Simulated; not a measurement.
# Optical absorption of diamond by PBEsol, LDA and PBE

Diamond (C) in the cubic space group Fd3̄m; a = 3.567 Å. The same cell was run with PBEsol, LDA and PBE on 14 × 14 × 14 k-points, for independent particles. The plot shows ε₂.

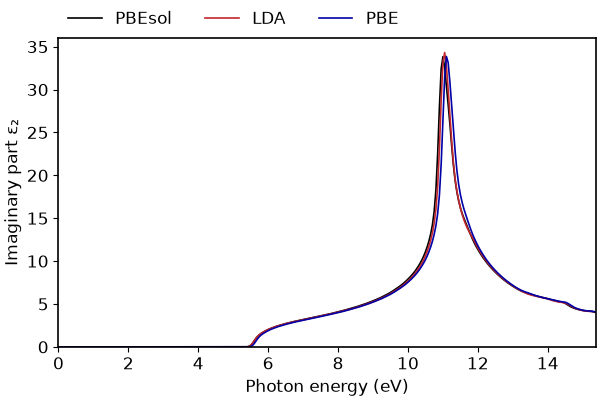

| functional | smallest vertical gap (eV) | ε∞ | one peak of ε₂ (eV) |
| --- | --- | --- | --- |
| PBEsol | 5.54 | 6.04 | 11.0 |
| LDA | 5.54 | 5.99 | 11.0 |
| PBE | 5.59 | 5.96 | 11.1 |

The vertical gaps agree to within 0.05 eV. Small bumps can be left over from the k-mesh. Excitons are missing, so measured absorption is stronger near its onset. Local fields are left out. With PBEsol the smallest gap of all, 4.01 eV on the mesh, is indirect; the weak absorption that sets in there needs phonons and is missing here. All of these functionals as a rule give too small a gap.

Unless a measurement is named, the values are calculated.

Wall times of the underlying runs (SCF and optical response, C, 2 atoms, k-mesh 11×11×11, cutoff 420 eV, dense mesh 14×14×14), all on 4 threads of Arm Neoverse V2, shared host:

| level | wall time |
| --- | --- |
| PBE | 2 s |
| LDA | 1.9 s |
| PBEsol | 2 s |
